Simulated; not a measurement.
# Molecular dynamics of C$_{2}$H$_{5}$NO (part 1 of 2)

C$_{2}$H$_{5}$NO, computed with RKS r2SCAN-rvv10/6-31G*.

The geometry comes from this level: PBE0-D4/def2-TZVP. Figures and captions count atoms from 1; the log counts them from 0 in places.

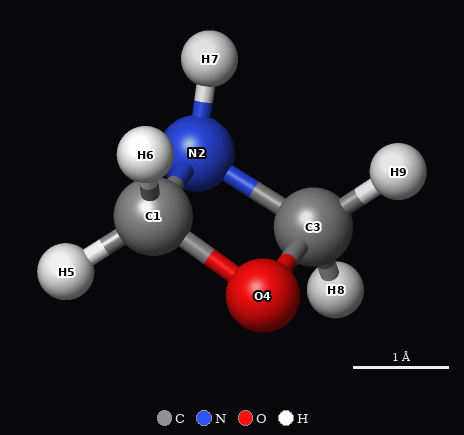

*The starting structure (ball-and-stick view, seen at a tilt; atoms are numbered from 1 in the order of the input).*

Bond lengths as drawn: C–H 1.10 Å, C–N 1.46 Å, C–O 1.43 Å and H–N 1.01 Å.

### Results in brief

```json
{"quantity": "outcome", "value": "finished"}
{"quantity": "mean temperature over the second half", "value": "220 K"}
{"quantity": "trajectory", "value": "30 steps, 15 fs"}
{"quantity": "ensemble", "value": "nve"}
{"quantity": "temperature in the input", "value": "500 K"}
{"quantity": "time step", "value": "0.5 fs"}
{"quantity": "potential energy (last step)", "value": "−5685.8597 eV"}
{"quantity": "SCF solution under orbital rotations (last step)", "value": "stable"}
{"quantity": "largest force (length of the vector) (last step)", "value": "2.632 eV/Å"}
{"quantity": "dipole moment (last step)", "value": "1.94 D"}
{"quantity": "hardware", "value": "2 threads of Arm Neoverse N1, 23 GiB of memory available, shared host"}
{"quantity": "wall time", "value": "3 min (CPU time 5.8 min)"}
{"quantity": "peak memory", "value": "0.39 GiB"}
```

### Notes

So short a trajectory is not equilibrated.

### The input
```yaml
crystal:
  periodic: [false, false, false]
  atoms:
    - {symbol: C, position_ang: [-0.141549, 0.791619, -0.615424]}
    - {symbol: N, position_ang: [0.721392, -0.376635, -0.428274]}
    - {symbol: C, position_ang: [-0.223110, -0.778258, 0.616295]}
    - {symbol: O, position_ang: [-1.106123, 0.297851, 0.310373]}
    - {symbol: H, position_ang: [-0.557912, 0.890453, -1.624452]}
    - {symbol: H, position_ang: [0.291637, 1.752061, -0.301099]}
    - {symbol: H, position_ang: [1.636633, -0.142315, -0.069019]}
    - {symbol: H, position_ang: [-0.695263, -1.753250, 0.449789]}
    - {symbol: H, position_ang: [0.162797, -0.727825, 1.644611]}
basis:
  gaussian: {orbitals: "6-31G*"}
hamiltonian: {xc: {name: r2SCAN}, dispersion: rvv10}
md: {timestep: 0.5 fs, n_steps: 30, ensemble: nve, temperature: 500, initial_velocities: maxwell_boltzmann, seed: 90}
```

Launched with:
```bash
dft run in.yaml --threads 2 --pin off --events-out ev --progress --plain --max-ram 4352MiB
```

### Log
```
Functional definition: r2SCAN+rVV10
  name "r2SCAN+rVV10"
  cite "Furness, Kaplan, Ning, Perdew & Sun, J. Phys. Chem. Lett. 11, 8208 (2020) doi:10.1021/acs.jpclett.0c02405"
  cite "Furness, Kaplan, Ning, Perdew & Sun, J. Phys. Chem. Lett. 11, 9248 (2020) doi:10.1021/acs.jpclett.0c03077"
  cite "Vydrov & Van Voorhis, J. Chem. Phys. 133, 244103 (2010) doi:10.1063/1.3521275"
  cite "Sabatini, Gorni & de Gironcoli, Phys. Rev. B 87, 041108(R) (2013) doi:10.1103/PhysRevB.87.041108"
  cite "Ning et al., Phys. Rev. B 106, 075422 (2022) doi:10.1103/PhysRevB.106.075422"
  parent "r2scan"
  parameter k0 = 0.174
  parameter k1 = 0.065
  parameter a1 = 4.9479
  exchange = r2scan_x(k0 = k0, k1 = k1, a1 = a1)
  correlation = r2scan_c + rvv10(11.95, 0.0093)
869 factors; their error is unknown
mean field evaluation 1: about -5681.4604 eV, gradient 4.8e1 eV
mean field evaluation 2: about -5677.1829 eV, gradient 6.7e1 eV
mean field evaluation 4: about -5686.1230 eV, gradient 3.4e0 eV
mean field evaluation 8: about -5686.0780 eV, gradient 4.3e-1 eV
mean field evaluation 16: about -5686.0784 eV, gradient 6.2e-5 eV
mean field -5686.07836575 eV, -208.9595257789 hartree, gradient 6.2e-5 eV, S^2 0.000000; 0 other end points of the search recorded, 0 dependent functions left out
the calculation of the forces begins
reference -5686.07837148 eV, -208.9595259896 hartree; 16, 16 occupied and 54, 54 virtual orbitals, 869 factors
md step     0: t =     0.00 fs  T =   500.0 K  F+E_penalty+E_count = -5686.07836575 eV  E_kin = 0.452410 eV  conserved = -5685.62595575 eV  (28 SCF iters)
these checks for a lower state are left out or cut short: starts, cluster_reference, orbital_swaps, neighbouring_geometries, increment
869 factors; their error is unknown
mean field -5686.06040066 eV, -208.9588655740 hartree, gradient 9.7e-6 eV, S^2 0.000000; 0 other end points of the search recorded, 0 dependent functions left out
the calculation of the forces begins
reference -5686.06040640 eV, -208.9588657849 hartree; 16, 16 occupied and 54, 54 virtual orbitals, 869 factors
md step     1: t =     0.50 fs  T =   480.4 K  F+E_penalty+E_count = -5686.06040066 eV  E_kin = 0.434693 eV  conserved = -5685.62570774 eV  (30 SCF iters)
[... from here on the SCF iterations and repeated set-up lines of each step are left out, up to the last step ...]
md step     2: t =     1.00 fs  T =   424.2 K  F+E_penalty+E_count = -5686.00855013 eV  E_kin = 0.383803 eV  conserved = -5685.62474724 eV  (30 SCF iters)
md step     3: t =     1.50 fs  T =   347.9 K  F+E_penalty+E_count = -5685.93817509 eV  E_kin = 0.314792 eV  conserved = -5685.62338266 eV  (30 SCF iters)
md step     4: t =     2.00 fs  T =   274.6 K  F+E_penalty+E_count = -5685.87066002 eV  E_kin = 0.248506 eV  conserved = -5685.62215446 eV  (30 SCF iters)
md step     5: t =     2.50 fs  T =   224.9 K  F+E_penalty+E_count = -5685.82508047 eV  E_kin = 0.203491 eV  conserved = -5685.62158974 eV  (30 SCF iters)
md step     6: t =     3.00 fs  T =   208.2 K  F+E_penalty+E_count = -5685.81027516 eV  E_kin = 0.188410 eV  conserved = -5685.62186518 eV  (31 SCF iters)
md step     7: t =     3.50 fs  T =   220.4 K  F+E_penalty+E_count = -5685.82214609 eV  E_kin = 0.199440 eV  conserved = -5685.62270611 eV  (32 SCF iters)
md step     8: t =     4.00 fs  T =   247.5 K  F+E_penalty+E_count = -5685.84760595 eV  E_kin = 0.223966 eV  conserved = -5685.62364002 eV  (31 SCF iters)
md step     9: t =     4.50 fs  T =   273.3 K  F+E_penalty+E_count = -5685.87164629 eV  E_kin = 0.247325 eV  conserved = -5685.62432082 eV  (30 SCF iters)
md step    10: t =     5.00 fs  T =   285.3 K  F+E_penalty+E_count = -5685.88282582 eV  E_kin = 0.258185 eV  conserved = -5685.62464073 eV  (30 SCF iters)
md step    11: t =     5.50 fs  T =   277.1 K  F+E_penalty+E_count = -5685.87534767 eV  E_kin = 0.250711 eV  conserved = -5685.62463624 eV  (31 SCF iters)
md step    12: t =     6.00 fs  T =   248.1 K  F+E_penalty+E_count = -5685.84884449 eV  E_kin = 0.224478 eV  conserved = -5685.62436620 eV  (31 SCF iters)
md step    13: t =     6.50 fs  T =   203.0 K  F+E_penalty+E_count = -5685.80758437 eV  E_kin = 0.183719 eV  conserved = -5685.62386523 eV  (31 SCF iters)
md step    14: t =     7.00 fs  T =   151.0 K  F+E_penalty+E_count = -5685.75982813 eV  E_kin = 0.136655 eV  conserved = -5685.62317302 eV  (31 SCF iters)
md step    15: t =     7.50 fs  T =   104.5 K  F+E_penalty+E_count = -5685.71694227 eV  E_kin = 0.094541 eV  conserved = -5685.62240127 eV  (32 SCF iters)
md step    16: t =     8.00 fs  T =    76.9 K  F+E_penalty+E_count = -5685.69138563 eV  E_kin = 0.069617 eV  conserved = -5685.62176909 eV  (31 SCF iters)
md step    17: t =     8.50 fs  T =    79.1 K  F+E_penalty+E_count = -5685.69314156 eV  E_kin = 0.071586 eV  conserved = -5685.62155601 eV  (32 SCF iters)
md step    18: t =     9.00 fs  T =   114.4 K  F+E_penalty+E_count = -5685.72544265 eV  E_kin = 0.103496 eV  conserved = -5685.62194691 eV  (46 SCF iters)
md step    19: t =     9.50 fs  T =   176.0 K  F+E_penalty+E_count = -5685.78209949 eV  E_kin = 0.159226 eV  conserved = -5685.62287318 eV  (32 SCF iters)
md step    20: t =    10.00 fs  T =   248.3 K  F+E_penalty+E_count = -5685.84866251 eV  E_kin = 0.224645 eV  conserved = -5685.62401721 eV  (32 SCF iters)
md step    21: t =    10.50 fs  T =   312.0 K  F+E_penalty+E_count = -5685.90729715 eV  E_kin = 0.282305 eV  conserved = -5685.62499182 eV  (31 SCF iters)
md step    22: t =    11.00 fs  T =   350.7 K  F+E_penalty+E_count = -5685.94279105 eV  E_kin = 0.317276 eV  conserved = -5685.62551532 eV  (30 SCF iters)
md step    23: t =    11.50 fs  T =   355.4 K  F+E_penalty+E_count = -5685.94707543 eV  E_kin = 0.321618 eV  conserved = -5685.62545719 eV  (31 SCF iters)
md step    24: t =    12.00 fs  T =   327.8 K  F+E_penalty+E_count = -5685.92138507 eV  E_kin = 0.296571 eV  conserved = -5685.62481439 eV  (30 SCF iters)
md step    25: t =    12.50 fs  T =   279.1 K  F+E_penalty+E_count = -5685.87622659 eV  E_kin = 0.252497 eV  conserved = -5685.62372955 eV  (30 SCF iters)
md step    26: t =    13.00 fs  T =   228.0 K  F+E_penalty+E_count = -5685.82886321 eV  E_kin = 0.206309 eV  conserved = -5685.62255415 eV  (31 SCF iters)
md step    27: t =    13.50 fs  T =   194.4 K  F+E_penalty+E_count = -5685.79765638 eV  E_kin = 0.175867 eV  conserved = -5685.62178950 eV  (32 SCF iters)
md step    28: t =    14.00 fs  T =   190.8 K  F+E_penalty+E_count = -5685.79442494 eV  E_kin = 0.172617 eV  conserved = -5685.62180839 eV  (32 SCF iters)
md step    29: t =    14.50 fs  T =   217.0 K  F+E_penalty+E_count = -5685.81894102 eV  E_kin = 0.196381 eV  conserved = -5685.62255968 eV  (31 SCF iters)
these checks for a lower state are left out or cut short: starts, cluster_reference, orbital_swaps, neighbouring_geometries, increment
869 factors; their error is unknown
mean field -5685.85968835 eV, -208.9514895329 hartree, gradient 1.0e-5 eV, S^2 0.000000; 0 other end points of the search recorded, 0 dependent functions left out
the calculation of the forces begins
reference -5685.85969406 eV, -208.9514897427 hartree; 16, 16 occupied and 54, 54 virtual orbitals, 869 factors
869 factors; their error is unknown
mean field evaluation 256: about -5685.8597 eV, gradient 1.0e-5 eV
mean field -5685.85968835 eV, -208.9514895329 hartree, gradient 1.0e-5 eV, S^2 0.000000; 1 other end points of the search recorded, 0 dependent functions left out
the calculation of the forces begins
reference -5685.85969406 eV, -208.9514897427 hartree; 16, 16 occupied and 54, 54 virtual orbitals, 869 factors
md step    30: t =    15.00 fs  T =   260.9 K  F+E_penalty+E_count = -5685.85968835 eV  E_kin = 0.236093 eV  conserved = -5685.62359512 eV  (46 SCF iters)
```

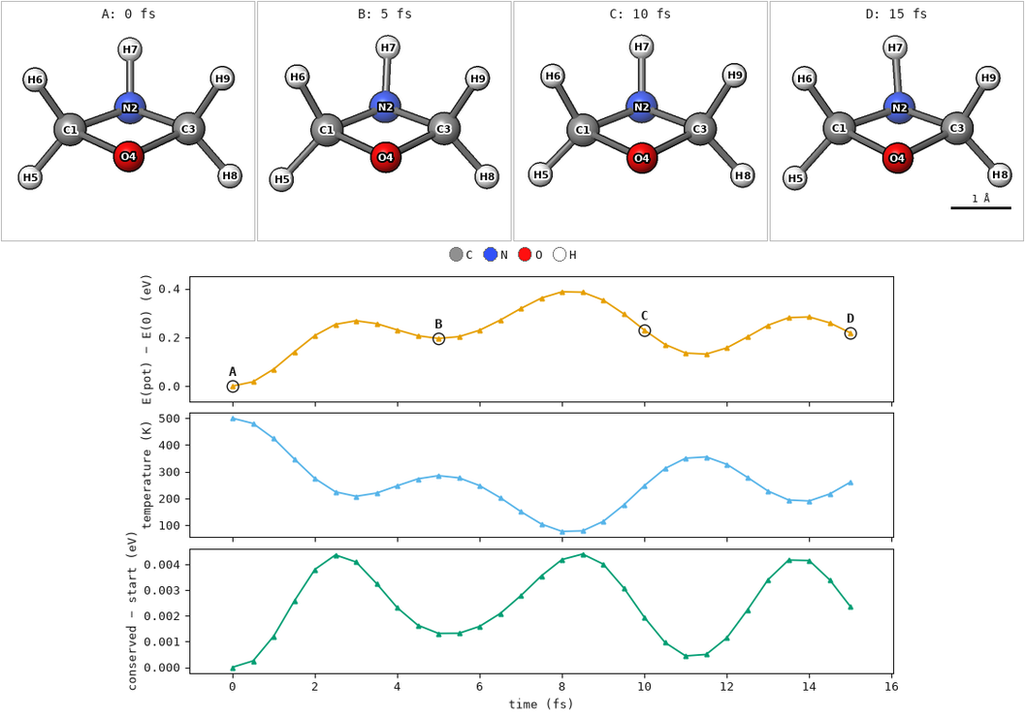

*Frames of the molecular dynamics (ball-and-stick, seen at a tilt) above the curves, on which the letters mark them.*

The trajectory kept here has 31 frames over 15 fs. The temperature starts at 500 K, ranges from 77 to 500 K and averages 220 K over the second half. The potential energy ends 0.219 eV above its first value. The conserved quantity stays within 0.0044 eV. After an unweighted best fit of the last frame on the first, the root-mean-square displacement is 0.05 Å.

```
Total energy: -5685.85969406 eV, -208.9514897427 hartree
Atom 0 at    -0.130650     0.793617    -0.597657 Å, force    -1.149840    -0.414532    -2.330566 eV/Å
Atom 1 at     0.757166    -0.404647    -0.457863 Å, force    -1.011974     1.086549     0.617748 eV/Å
Atom 2 at    -0.227404    -0.763610     0.625692 Å, force    -0.220910    -0.921151    -1.983264 eV/Å
Atom 3 at    -1.147695     0.301629     0.320991 Å, force     1.228811    -0.010290    -0.452469 eV/Å
Atom 4 at    -0.547881     0.926289    -1.686018 Å, force     0.492666    -0.214380     1.767338 eV/Å
Atom 5 at     0.320361     1.738719    -0.297963 Å, force     0.092353     0.350368     0.310929 eV/Å
Atom 6 at     1.612987    -0.035766    -0.036886 Å, force     0.112676    -0.456535     0.085888 eV/Å
Atom 7 at    -0.666107    -1.770317     0.456785 Å, force    -0.032125     0.401811     0.128432 eV/Å
Atom 8 at     0.202556    -0.708864     1.582876 Å, force     0.488344     0.178161     1.855964 eV/Å
Dipole moment:     0.339690     0.115329     0.185853 e Å
```

### Trajectory as extended XYZ (Å, eV, eV/Å), 31 frames, from step=0 to step=30
```
9
Properties=species:S:1:pos:R:3:forces:R:3 step=0 time_fs=0.0 energy=-5686.07837 temperature=500.0
C    -0.1415    0.7916   -0.6154    0.1027   0.0868  -0.0511
N     0.7214   -0.3766   -0.4283    0.1252  -0.2919  -0.3638
C    -0.2231   -0.7783    0.6163    0.0942  -0.0766   0.0771
O    -1.1061    0.2979    0.3104   -0.5882   0.1538   0.1571
H    -0.5579    0.8905   -1.6245   -0.0603   0.0261  -0.1633
H     0.2916    1.7521   -0.3011    0.0814   0.1928   0.0385
H     1.6366   -0.1423   -0.0690    0.2444   0.0830   0.1219
H    -0.6953   -1.7532    0.4498   -0.0700  -0.1606  -0.0168
H     0.1628   -0.7278    1.6446    0.0707  -0.0134   0.2003
9
Properties=species:S:1:pos:R:3:forces:R:3 step=1 time_fs=0.5 energy=-5686.06040 temperature=480.4
C    -0.1391    0.7885   -0.6161   -0.3444   0.0735  -0.4681
N     0.7236   -0.3751   -0.4300    0.3889  -0.3856  -0.1583
C    -0.2228   -0.7762    0.6171   -0.2470  -0.3038  -0.5862
O    -1.1087    0.2975    0.3125   -0.4545   0.2079   0.0240
H    -0.5735    0.9042   -1.6362    0.2200  -0.0796   0.3306
H     0.2945    1.7354   -0.2939    0.1753   0.4793   0.0686
H     1.6459   -0.1435   -0.0608   -0.1283   0.0434  -0.0528
H    -0.7024   -1.7532    0.4536    0.0229  -0.0623  -0.0330
H     0.1514   -0.7257    1.6261    0.3671   0.0272   0.8751
9
Properties=species:S:1:pos:R:3:forces:R:3 step=2 time_fs=1.0 energy=-5686.00855 temperature=424.2
C    -0.1368    0.7854   -0.6169   -0.7524   0.0872  -0.8014
N     0.7258   -0.3737   -0.4318    0.6179  -0.4885   0.0420
C    -0.2226   -0.7743    0.6178   -0.5885  -0.5234  -1.2648
O    -1.1113    0.2971    0.3146   -0.3195   0.2559  -0.1094
H    -0.5886    0.9178   -1.6471    0.4737  -0.1846   0.7466
H     0.2978    1.7198   -0.2865    0.2566   0.7385   0.0926
H     1.6549   -0.1445   -0.0526   -0.4666   0.0121  -0.2180
H    -0.7095   -1.7532    0.4573    0.1161   0.0347  -0.0468
H     0.1409   -0.7235    1.6097    0.6626   0.0682   1.5592
9
Properties=species:S:1:pos:R:3:forces:R:3 step=3 time_fs=1.5 energy=-5685.93818 temperature=347.9
C    -0.1346    0.7824   -0.6178   -1.0964   0.1467  -1.0302
N     0.7282   -0.3724   -0.4336    0.7831  -0.6022   0.2232
C    -0.2225   -0.7724    0.6183   -0.8860  -0.7181  -1.8546
O    -1.1139    0.2968    0.3167   -0.1848   0.2953  -0.2425
H    -0.6025    0.9310   -1.6563    0.6901  -0.2841   1.0707
H     0.3018    1.7061   -0.2788    0.3137   0.9441   0.1023
H     1.6628   -0.1456   -0.0450   -0.7429  -0.0060  -0.3609
H    -0.7163   -1.7532    0.4609    0.2042   0.1214  -0.0591
H     0.1320   -0.7212    1.5970    0.9189   0.1028   2.1511
9
Properties=species:S:1:pos:R:3:forces:R:3 step=4 time_fs=2.0 energy=-5685.87066 temperature=274.6
C    -0.1327    0.7793   -0.6190   -1.3591   0.2678  -1.1472
N     0.7307   -0.3711   -0.4353    0.8673  -0.7253   0.3747
C    -0.2226   -0.7707    0.6183   -1.0929  -0.8724  -2.2371
O    -1.1166    0.2965    0.3188   -0.0519   0.3246  -0.3743
H    -0.6148    0.9435   -1.6628    0.8642  -0.3748   1.3015
H     0.3064    1.6946   -0.2710    0.3368   1.0743   0.0902
H     1.6689   -0.1466   -0.0382   -0.9410  -0.0088  -0.4727
H    -0.7226   -1.7529    0.4644    0.2824   0.1908  -0.0707
H     0.1253   -0.7186    1.5895    1.0941   0.1238   2.5356
9
Properties=species:S:1:pos:R:3:forces:R:3 step=5 time_fs=2.5 energy=-5685.82508 temperature=224.9
C    -0.1310    0.7764   -0.6203   -1.5311   0.4584  -1.1532
N     0.7333   -0.3700   -0.4370    0.8618  -0.8549   0.4890
C    -0.2229   -0.7692    0.6180   -1.1746  -0.9747  -2.3201
O    -1.1193    0.2963    0.3208    0.0779   0.3428  -0.5038
H    -0.6250    0.9550   -1.6663    0.9946  -0.4547   1.4436
H     0.3119    1.6856   -0.2629    0.3198   1.1163   0.0510
H     1.6728   -0.1477   -0.0326   -1.0527   0.0039  -0.5479
H    -0.7283   -1.7521    0.4677    0.3469   0.2379  -0.0820
H     0.1212   -0.7157    1.5880    1.1574   0.1251   2.6234
9
Properties=species:S:1:pos:R:3:forces:R:3 step=6 time_fs=3.0 energy=-5685.81027 temperature=208.2
C    -0.1296    0.7735   -0.6219   -1.6101   0.7135  -1.0538
N     0.7361   -0.3690   -0.4386    0.7628  -0.9874   0.5612
C    -0.2234   -0.7678    0.6171   -1.1221  -1.0190  -2.0783
O    -1.1220    0.2961    0.3227    0.2038   0.3495  -0.6294
H    -0.6328    0.9655   -1.6663    1.0810  -0.5222   1.5024
H     0.3182    1.6793   -0.2547    0.2624   1.0697  -0.0159
H     1.6741   -0.1488   -0.0283   -1.0749   0.0318  -0.5829
H    -0.7331   -1.7508    0.4708    0.3952   0.2596  -0.0934
H     0.1199   -0.7125    1.5928    1.1019   0.1043   2.3902
9
Properties=species:S:1:pos:R:3:forces:R:3 step=7 time_fs=3.5 energy=-5685.82215 temperature=220.4
C    -0.1286    0.7707   -0.6237   -1.6001   1.0155  -0.8569
N     0.7390   -0.3683   -0.4400    0.5701  -1.1192   0.5885
C    -0.2241   -0.7667    0.6159   -0.9543  -1.0059  -1.5659
O    -1.1246    0.2960    0.3246    0.3253   0.3452  -0.7492
H    -0.6380    0.9748   -1.6627    1.1227  -0.5754   1.4810
H     0.3251    1.6756   -0.2465    0.1704   0.9469  -0.1068
H     1.6729   -0.1498   -0.0254   -1.0073   0.0744  -0.5753
H    -0.7370   -1.7488    0.4737    0.4258   0.2548  -0.1048
H     0.1212   -0.7091    1.6033    0.9475   0.0639   1.8894
9
Properties=species:S:1:pos:R:3:forces:R:3 step=8 time_fs=4.0 energy=-5685.84761 temperature=247.5
C    -0.1278    0.7682   -0.6257   -1.5091   1.3372  -0.5711
N     0.7420   -0.3676   -0.4414    0.2862  -1.2475   0.5700
C    -0.2251   -0.7658    0.6143   -0.7084  -0.9417  -0.8907
O    -1.1272    0.2960    0.3263    0.4421   0.3306  -0.8609
H    -0.6406    0.9826   -1.6556    1.1179  -0.6120   1.3796
H     0.3323    1.6742   -0.2386    0.0539   0.7687  -0.2135
H     1.6693   -0.1506   -0.0239   -0.8521   0.1309  -0.5241
H    -0.7399   -1.7463    0.4763    0.4382   0.2236  -0.1158
H     0.1248   -0.7055    1.6184    0.7314   0.0102   1.2265
```
